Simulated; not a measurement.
## Single-point calculation of ZnSe

ZnSe (slab, 8 atoms in the cell), computed with DFT r2SCAN, scalar-relativistic, plane waves, PAW, no spin polarisation.

The structure derives from an entry of the Crystallography Open Database. It belongs to a series of runs on one base structure; here: smearing: ['methfessel_paxton', 0.2]. Figures and captions count atoms from 1; the log counts them from 0 in places.

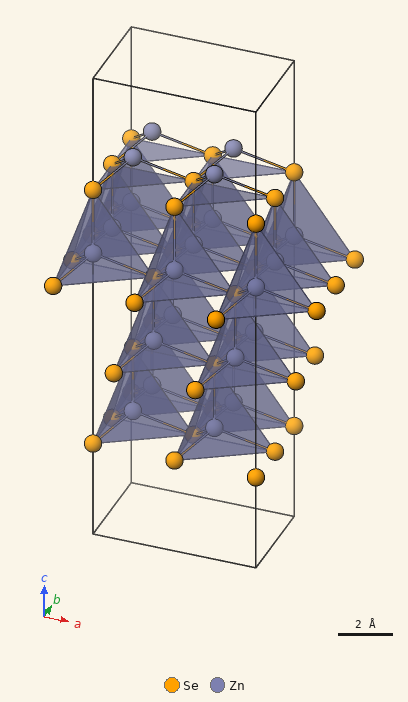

Fig. 1: The structure as given in the input (polyhedral view of the 2 × 2 repeat of the cell, with the vacuum cut short, seen slightly off an axis; polyhedra are completed across the faces of the cell). An atom can appear more than once, as a periodic image.

## Results in brief

```csv
quantity,value
outcome,converged
electrons treated,112
free energy,−35219.7846 eV
"work function, top face",2.99 eV
"work function, bottom face",7.04 eV
Fermi energy,1.326 eV
gap on the k-point mesh,none (metallic)
work function (upper face),2.99 eV
largest force (length of the vector),0.972 eV/Å
hardware,"2 threads of Arm Neoverse V2, 24 GiB of memory available, shared host"
wall time,44 s (CPU time 87 s)
peak memory,1.2 GiB
```

## The input
```yaml
crystal:
  lattice:
    - [4.00638957, 0.0, 0.0]
    - [-2.003194785, 3.4696351451, 0.0]
    - [0.0, 0.0, 25.6314110039]
  atoms:
    - { symbol: Se, position: [0.0, 0.0, 0.2926097201] }
    - { symbol: Zn, position: [0.3333333333, 0.6666666667, 0.324515917] }
    - { symbol: Se, position: [0.3333333333, 0.6666666667, 0.4202345077] }
    - { symbol: Zn, position: [0.6666666667, 0.3333333333, 0.4521407046] }
    - { symbol: Se, position: [0.6666666667, 0.3333333333, 0.5478592954] }
    - { symbol: Zn, position: [0.0, 0.0, 0.5797654923] }
    - { symbol: Se, position: [0.0, 0.0, 0.675484083] }
    - { symbol: Zn, position: [0.3333333333, 0.6666666667, 0.7073902799] }
basis:
  ecutwfc: 500
kpoints:
  mp_grid: { grid: [9, 9, 1] }
hamiltonian:
  xc: r2scan
scf:
  occupations: { method: methfessel_paxton, width: 0.2 }
output:
  forces: true
  stress: true
  eigenvalues: true
efield:
  axis: 3
  dipole_correction: true
  ramp_width: 0.04
```

Launch command:
```bash
dft run input.yaml --threads 2 --pin off --max-ram 5120MiB --backend cpu --events-out ev --progress --plain --runs-dir out
```

## Output
```
Engine: dft, aarch64-unknown-linux-gnu
Pseudopotentials: kind: paw
Pseudopotential: Se, paw, valence charge 16, recommended cutoff 500 eV (meta_gga), Se.paw
Pseudopotential: Zn, paw, valence charge 12, recommended cutoff 500 eV (meta_gga), Zn.paw
Functional definition: r2SCAN
  parameter k0 = 0.174
  parameter k1 = 0.065
  parameter a1 = 4.9479
  exchange = r2scan_x(k0 = k0, k1 = k1, a1 = a1)
  correlation = r2scan_c
Crystal: 8 atoms, lattice volume = 356.295 Å³
Basis set: ecut = 500 eV, 9123 PW (Γ), exchange–correlation on 120×120×768 points (64 copies of the dense FFT grid, shifted against one another)
Bands: 68, of which v1, the nominal top of the filled ones, is band 56 counted from 1 (55 counted from 0)
Symmetry: 6 space group operations
Space group: P3m1 (ITA 156), of the structure as read, at distance tolerance 7.1e-5 Å
k-points: 12 of 81 (time reversal used)
Non-local potential: Se, projectors of the file, l = 0: 2, l = 1: 2, l = 2: 3, l = 3: 1
Non-local potential: Zn, projectors of the file, l = 0: 2, l = 1: 2, l = 2: 3, l = 3: 1
PAW form: soft (Blöchl's): semilocal exchange-correlation on the pseudo side does not see the compensation charge
PAW frozen core: Se, regenerated for the run's functional (the file was generated under x = pbe(κ = 0.804, μ = 0.2195149727645171), c = pbe(β = 0.06672455060314922))
PAW frozen core: Zn, regenerated for the run's functional (the file was generated under x = pbe(κ = 0.804, μ = 0.2195149727645171), c = pbe(β = 0.06672455060314922))
PAW one-centre angular grid: Se, 590 points (default); XC on 160 Gauss nodes
PAW one-centre angular grid: Zn, 590 points (default); XC on 261 of its mesh's 2673 points in the sphere
Initial density: superposition of atomic densities (neutral atoms: chi_scale 0, normalization atom), corrected by the library's trained network
Initial wavefunctions: pseudopotential atomic-orbital guess
Functional: x = r2scan, c = r2scan; τ floored in thin density (d = 2e-4 eV/Å³)
SCF iter   1: F=—  HF=-35220.046269 eV  |F-HF|=—  |Δ(HF+E_count)|=         —  Δρ=1.23e-2  dr2=4.22e0  dr2_τ=2.48e-2  ethr=1.77e-3  p=0.220 e·Å  D=1.12e-1 V/Å  ΔV_dip=-2.86 eV  dr2_dipole=3.59e0  V_vac-E_F(+/−)=3.43/6.29 eV  ⟨swp⟩=10.7  Hψ=3967  notcnv=0
efield: sawtooth ramp at fractional position 0.9800 (placed from the atoms, in the widest stretch of the axis that holds none; the zero of the levels goes with the place), width 0.0400; the density the first Hamiltonian is built on has a dipole p = 0.220 e·Å; the dipole correction subtracts the counter field D = 1.12e-1 V/Å, which shifts the + side's vacuum level by -2.86 eV against the − side's; the planar-averaged density in the ramp window peaks in size at 3.5e-5 e/Å³
preconditioner: auto → LDOS  [insulator: Δε(μ)=0.146 eV  Ē_g=11.314 eV  σ=0.200 eV  W_gap=0.57  n_scr=84 (ndim 8)  ℏωp=16.7 eV  f_vac=0.478  D(μ)=0.20/eV (n_scr^D=2)  ε∞_Penn≈3.2  β→1.0]
SCF iter   2: F=—  HF=-35221.539851 eV  |F-HF|=—  |Δ(HF+E_count)|=    1.49e0  S|Δr|=    0.00e0  Δρ=3.09e-2  dr2=8.81e1  dr2_τ=9.29e-2  ethr=1.77e-3  p=0.432 e·Å  D=2.19e-1 V/Å  ΔV_dip=-5.62 eV  dr2_dipole=7.85e1  V_vac-E_F(+/−)=1.75/7.37 eV  ⟨swp⟩=2.1  Hψ=1406  notcnv=0  defer=71  recentre
SCF iter   3: F=—  HF=-35219.986172 eV  |F-HF|=—  |Δ(HF+E_count)|=    1.55e0  S|Δr|=    0.00e0  Δρ=8.21e-3  dr2=3.73e0  dr2_τ=9.09e-4  ethr=1.77e-3  p=0.230 e·Å  D=1.17e-1 V/Å  ΔV_dip=-2.99 eV  dr2_dipole=3.27e0  V_vac-E_F(+/−)=3.35/6.34 eV  ⟨swp⟩=2.1  Hψ=1404  notcnv=0  defer=60
SCF iter   4: F=—  HF=-35219.858755 eV  |F-HF|=—  |Δ(HF+E_count)|=   1.27e-1  S|Δr|=    0.00e0  Δρ=4.37e-3  dr2=1.80e0  dr2_τ=1.21e-3  ethr=1.77e-3  p=0.265 e·Å  D=1.34e-1 V/Å  ΔV_dip=-3.44 eV  dr2_dipole=1.60e0  V_vac-E_F(+/−)=3.08/6.52 eV  ⟨swp⟩=1.2  Hψ=950  notcnv=0  defer=69
SCF iter   5: F=—  HF=-35219.797697 eV  |F-HF|=—  |Δ(HF+E_count)|=   6.11e-2  S|Δr|=    0.00e0  Δρ=2.37e-3  dr2=3.43e-1  dr2_τ=2.50e-4  ethr=1.61e-3  p=0.297 e·Å  D=1.51e-1 V/Å  ΔV_dip=-3.87 eV  dr2_dipole=3.04e-1  V_vac-E_F(+/−)=2.96/6.83 eV  ⟨swp⟩=1.2  Hψ=741  notcnv=0  defer=69
SCF iter   6: F=—  HF=-35219.804762 eV  |F-HF|=—  |Δ(HF+E_count)|=   7.06e-3  S|Δr|=    0.00e0  Δρ=4.57e-3  dr2=2.06e0  dr2_τ=1.66e-3  ethr=3.06e-4  p=0.334 e·Å  D=1.70e-1 V/Å  ΔV_dip=-4.35 eV  dr2_dipole=1.89e0  V_vac-E_F(+/−)=2.85/7.19 eV  ⟨swp⟩=1.4  Hψ=963  notcnv=0  defer=61  recentre
SCF iter   7: F=—  HF=-35219.786554 eV  |F-HF|=—  |Δ(HF+E_count)|=   1.82e-2  S|Δr|=    0.00e0  Δρ=1.07e-3  dr2=1.35e-1  dr2_τ=1.17e-4  ethr=3.06e-4  p=0.311 e·Å  D=1.58e-1 V/Å  ΔV_dip=-4.05 eV  dr2_dipole=1.17e-1  V_vac-E_F(+/−)=2.97/7.01 eV  ⟨swp⟩=1.0  Hψ=749  notcnv=0  defer=61
SCF iter   8: F=—  HF=-35219.790342 eV  |F-HF|=—  |Δ(HF+E_count)|=   3.79e-3  S|Δr|=    0.00e0  Δρ=2.20e-3  dr2=5.63e-1  dr2_τ=3.94e-4  ethr=1.21e-4  p=0.325 e·Å  D=1.65e-1 V/Å  ΔV_dip=-4.23 eV  dr2_dipole=5.14e-1  V_vac-E_F(+/−)=2.90/7.13 eV  ⟨swp⟩=1.0  Hψ=948  notcnv=0  defer=60  recentre
SCF iter   9: F=—  HF=-35219.784909 eV  |F-HF|=—  |Δ(HF+E_count)|=   5.43e-3  S|Δr|=    0.00e0  Δρ=5.56e-4  dr2=3.66e-2  dr2_τ=2.47e-5  ethr=1.21e-4  p=0.317 e·Å  D=1.61e-1 V/Å  ΔV_dip=-4.13 eV  dr2_dipole=3.38e-2  V_vac-E_F(+/−)=2.94/7.07 eV  ⟨swp⟩=1.0  Hψ=747  notcnv=0  defer=60
SCF iter  10: F=—  HF=-35219.784512 eV  |F-HF|=—  |Δ(HF+E_count)|=   3.97e-4  S|Δr|=    0.00e0  Δρ=1.33e-4  dr2=2.75e-4  dr2_τ=1.06e-6  ethr=3.27e-5  p=0.314 e·Å  D=1.59e-1 V/Å  ΔV_dip=-4.08 eV  dr2_dipole=2.37e-4  V_vac-E_F(+/−)=2.97/7.05 eV  ⟨swp⟩=1.0  Hψ=747  notcnv=0  defer=60
SCF iter  11: F=—  HF=-35219.784499 eV  |F-HF|=—  |Δ(HF+E_count)|=   1.30e-5  S|Δr|=    0.00e0  Δρ=6.07e-5  dr2=8.42e-5  dr2_τ=1.53e-7  ethr=2.46e-7  p=0.312 e·Å  D=1.59e-1 V/Å  ΔV_dip=-4.07 eV  dr2_dipole=4.54e-5  V_vac-E_F(+/−)=2.98/7.05 eV  ⟨swp⟩=2.0  Hψ=1133  notcnv=0  defer=60
SCF iter  12: F=—  HF=-35219.784641 eV  |F-HF|=—  |Δ(HF+E_count)|=   1.42e-4  S|Δr|=    0.00e0  Δρ=2.17e-5  dr2=7.73e-6  dr2_τ=1.99e-8  ethr=7.52e-8  p=0.312 e·Å  D=1.58e-1 V/Å  ΔV_dip=-4.06 eV  dr2_dipole=1.76e-6  V_vac-E_F(+/−)=2.98/7.05 eV  ⟨swp⟩=2.0  Hψ=903  notcnv=0  defer=60
SCF iter  13: F=—  HF=-35219.784644 eV  |F-HF|=—  |Δ(HF+E_count)|=   2.74e-6  S|Δr|=    0.00e0  Δρ=2.20e-5  dr2=4.51e-5  dr2_τ=3.08e-8  ethr=6.90e-9  p=0.312 e·Å  D=1.58e-1 V/Å  ΔV_dip=-4.06 eV  dr2_dipole=3.77e-5  V_vac-E_F(+/−)=2.99/7.04 eV  ⟨swp⟩=2.0  Hψ=1152  notcnv=0  defer=60
SCF iter  14: F=—  HF=-35219.784645 eV  |F-HF|=—  |Δ(HF+E_count)|=   8.56e-7  S|Δr|=    0.00e0  Δρ=2.27e-5  dr2=5.40e-5  dr2_τ=2.44e-8  ethr=6.90e-9  p=0.312 e·Å  D=1.58e-1 V/Å  ΔV_dip=-4.06 eV  dr2_dipole=4.80e-5  V_vac-E_F(+/−)=2.99/7.04 eV  ⟨swp⟩=2.0  Hψ=1000  notcnv=0  defer=60
SCF iter  15: F=—  HF=-35219.784645 eV  |F-HF|=—  |Δ(HF+E_count)|=   3.44e-7  S|Δr|=    0.00e0  Δρ=1.18e-5  dr2=1.49e-5  dr2_τ=6.14e-9  ethr=6.90e-9  p=0.312 e·Å  D=1.58e-1 V/Å  ΔV_dip=-4.06 eV  dr2_dipole=1.34e-5  V_vac-E_F(+/−)=2.99/7.04 eV  ⟨swp⟩=1.2  Hψ=755  notcnv=0  defer=60
SCF iter  16: F=-35219.784645 eV  HF=-35219.784645 eV  |F-HF|=2.01e-8  |Δ(HF+E_count)|=   1.60e-7  S|Δr|=    0.00e0  Δρ=2.30e-6  dr2=2.46e-8  dr2_τ=2.22e-10  ethr=8.93e-11  p=0.312 e·Å  D=1.58e-1 V/Å  ΔV_dip=-4.06 eV  dr2_dipole=9.22e-10  V_vac-E_F(+/−)=2.99/7.04 eV  ⟨swp⟩=13.1  Hψ=3883  notcnv=0
SCF 1 converged in 16 iterations: F = -35219.784645 eV  dr2 = 2.46e-8
  greatest PAW one-centre occupation: 1.000 electrons in one spin orbital (limit 2), on the Se atom at site 0 (counted from 0), in its partial waves of l = 2
```

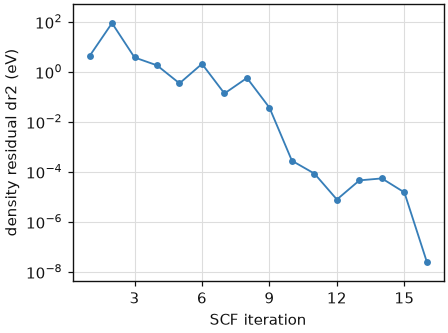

Fig. 2: Convergence of the self-consistent field: density residual dr2 against the SCF iteration. The residual falls unevenly and jumps up by a factor of two or more 4 times on the way down.

```
SCF converged after 16 iterations
Stability not checked: this state was not tested for a lower state beside it, because cold or Methfessel-Paxton smearing, or corrected tetrahedra, fill the levels in a way that the test cannot read (fill_not_monotonic; see scf.lower_state_search)
Free energy (F): -35219.784645 eV
Harris-Foulkes:  -35219.784645 eV  (|F-HF|=2.01e-8)
Internal energy: -35219.796908 eV  (E = F + TS)
E sigma→0 (E₀):  -35219.787710 eV
Entropy (-TS):   0.012263 eV (1.533 meV/atom)
Fermi energy:    1.325514 eV
Dipole field:    D = 0.158221 V/Å  (p = 0.311539 e·Å, saw-weighted, corrected)
Work function:   Φ+ = 2.9888 eV   Φ− = 7.0443 eV
Levels:          The Fermi level and band energies are counted from a zero that moves with the ramp; work functions are not
--- Per-component energies (eV) ---
  E_band       = -2273.908878
  E_kinetic    = 994.846454
  E_local      = -104846.158722  (includes V_loc(G=0)·N_el)
  E_nonlocal   = 90.561647
  E_hartree    = 51450.780137
  E_xc         = -886.522509
  E_vxc        = -634.411356  (∫ρ·V_xc dr)
  E_paw        = -15100.391891  (= ΣΔE_a)
  E_vpaw       = -814.170717  (= ΣTr[D̂ρ^β])
  E_aug_tail   = -0.000975  (compensation charges beyond the density's cutoff)
  E_vtau       = 32.753813  (kinetic-family band-sum trace: ∫τ·v_τ [+ j·A + Jᵃ·Aᵃ] dr)
  E_efield     = 0.024646  (sawtooth field / dipole correction)
  E_vefield    = 1.084439  (∫n·V_field dr)
  E_ewald      = 33084.853861
  E_core_change = -7.789556  (= ΣΔE_core)
  E_smearing   = 0.012263  (= −TS)
  E_closure    = -0.000000  (closes the sum)
  Σ components = -35219.784645   (vs F -35219.784645, Δ=0.00e0)
--- Forces (eV/Å), atoms counted from 1 ---
  atom   1  Se    -0.00000000     0.00000000     0.07898991
  atom   2  Zn    -0.00000000    -0.00000000    -0.51858106
  atom   3  Se     0.00000000     0.00000000     0.73741201
  atom   4  Zn    -0.00000000    -0.00000000    -0.65654800
  atom   5  Se     0.00000000     0.00000000     0.60267404
  atom   6  Zn     0.00000000    -0.00000000    -0.66616670
  atom   7  Se     0.00000000     0.00000000     0.97175072
  atom   8  Zn     0.00000000    -0.00000000    -0.54953168
  max |Σ_I F_I| component: 7.67e-7 eV/Å
--- Stress (GPa, compression-positive) ---
       -0.848155       0.000000       0.000000
        0.000000      -0.848155      -0.000000
        0.000000      -0.000000       0.916258
  P = ⅓ Tr σ = -0.2600 GPa (-2.600 kbar)
--- Band table (eV; the first three rows and the last of 12) ---
  k-point 0: bands = ["-48.6721", "-48.6685", "-48.6685", "-48.6632", "-48.6632", "-47.6463", "-47.6463", "-47.6377", "-47.6351", "-47.6351", "-46.5869", "-46.5869", "-46.5781", "-46.5755", "-46.5755", "-45.5739", "-45.5739", "-45.4831", "-45.4831", "-45.4536", "-14.4107", "-13.3693", "-12.2937", "-10.9402", "-7.7172", "-7.7172", "-7.5791", "-7.3999", "-7.3999", "-6.8818", "-6.8818", "-6.8263", "-6.5818", "-6.5818", "-5.8470", "-5.8159", "-5.8159", "-5.5136", "-5.5136", "-5.1016", "-4.8645", "-4.8645", "-4.6459", "-4.5650", "-4.5650", "-3.2391", "-1.5645", "-1.5475", "-1.5475", "-0.5243", "-0.5243", "0.4607", "0.5499", "0.5499", "1.2765", "1.7589", "1.7589", "2.6463", "3.0758", "3.9121", "4.6441", "4.9715", "5.7746", "5.7746", "6.4486", "6.5787", "6.5787", "6.8100"]
  k-point 1: bands = ["-48.6721", "-48.6685", "-48.6685", "-48.6632", "-48.6632", "-47.6463", "-47.6462", "-47.6376", "-47.6351", "-47.6351", "-46.5869", "-46.5868", "-46.5781", "-46.5755", "-46.5755", "-45.5739", "-45.5739", "-45.4831", "-45.4831", "-45.4536", "-14.3485", "-13.3096", "-12.2344", "-10.8801", "-7.7122", "-7.7024", "-7.5659", "-7.4031", "-7.3979", "-6.8814", "-6.8668", "-6.8114", "-6.5890", "-6.5803", "-5.8389", "-5.8008", "-5.8005", "-5.5249", "-5.5123", "-5.0405", "-4.8575", "-4.8491", "-4.6315", "-4.5658", "-4.5641", "-3.2480", "-2.2631", "-1.7153", "-1.5808", "-1.0967", "-0.6823", "-0.2184", "0.3920", "0.8282", "1.1094", "1.3201", "1.6040", "3.1631", "3.5511", "4.4700", "4.7576", "5.4206", "5.5910", "6.0740", "6.1518", "6.5388", "6.9013", "6.9013"]
  k-point 2: bands = ["-48.6720", "-48.6685", "-48.6685", "-48.6632", "-48.6631", "-47.6463", "-47.6461", "-47.6376", "-47.6351", "-47.6351", "-46.5869", "-46.5868", "-46.5780", "-46.5756", "-46.5755", "-45.5739", "-45.5738", "-45.4831", "-45.4831", "-45.4535", "-14.1830", "-13.1518", "-12.0775", "-10.7213", "-7.6897", "-7.6663", "-7.5308", "-7.4067", "-7.3896", "-6.8706", "-6.8304", "-6.7693", "-6.6029", "-6.5731", "-5.8230", "-5.7639", "-5.7439", "-5.5440", "-5.5056", "-4.9227", "-4.8176", "-4.8113", "-4.6263", "-4.5647", "-4.5592", "-3.7475", "-2.9208", "-2.4352", "-2.0972", "-1.5763", "-1.1340", "-1.0469", "-0.0219", "0.0277", "1.0693", "1.2452", "1.3739", "3.5767", "4.0565", "4.7129", "5.1031", "5.5762", "5.9024", "6.2299", "6.6735", "6.7060", "7.0443", "7.5323"]
  k-point 11: bands = ["-48.6719", "-48.6685", "-48.6685", "-48.6631", "-48.6631", "-47.6461", "-47.6461", "-47.6375", "-47.6351", "-47.6351", "-46.5867", "-46.5867", "-46.5779", "-46.5756", "-46.5756", "-45.5738", "-45.5737", "-45.4832", "-45.4831", "-45.4534", "-13.7357", "-12.7307", "-11.6593", "-10.2983", "-7.6291", "-7.4727", "-7.4624", "-7.3919", "-7.2540", "-6.8243", "-6.6763", "-6.6589", "-6.5711", "-6.4150", "-5.7635", "-5.6353", "-5.6299", "-5.5321", "-5.5061", "-5.3495", "-4.9607", "-4.7950", "-4.6669", "-4.6213", "-4.5681", "-4.3169", "-4.1421", "-3.8007", "-3.1406", "-2.7404", "-2.7232", "-1.8828", "-1.6643", "-0.7594", "-0.4500", "1.1090", "1.7406", "4.4253", "4.4519", "5.5572", "5.8071", "6.6215", "6.6457", "7.0656", "7.2243", "7.7996", "8.0855", "8.4079"]
```

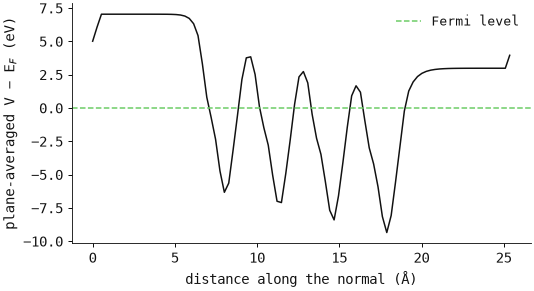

Fig. 3: Plane average of the electrostatic potential energy of an electron across the cell, from the Fermi level. The vacuum level lies 2.99 eV above the Fermi level on the upper side and 7.04 eV on the lower.

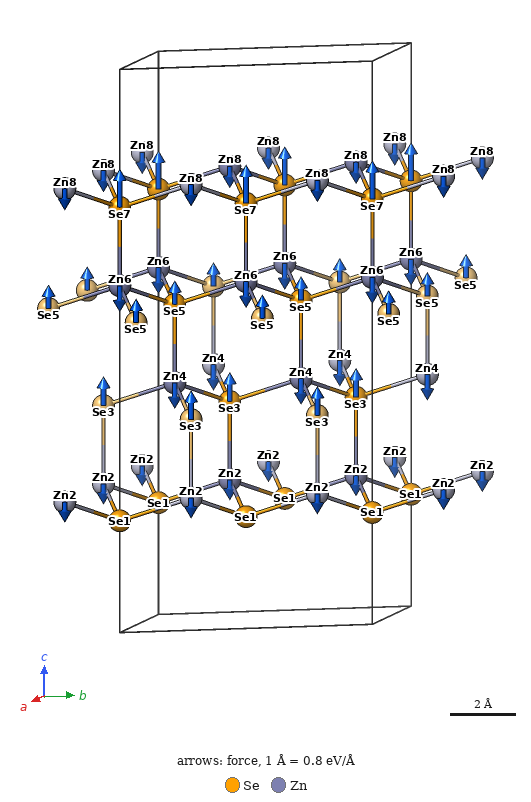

Fig. 4: Forces on the atoms as blue arrows (ball-and-stick view of the 1 × 2 repeat of the cell, with the vacuum cut short, seen slightly off an axis; neighbours outside the cell are drawn fainter; atoms are numbered from 1 in the order of the input). The largest act on Se7 (0.97 eV/Å); Se3 (0.74 eV/Å); Zn6 (0.67 eV/Å); Zn4 (0.66 eV/Å), among others. The geometry is not a stationary point of this energy.
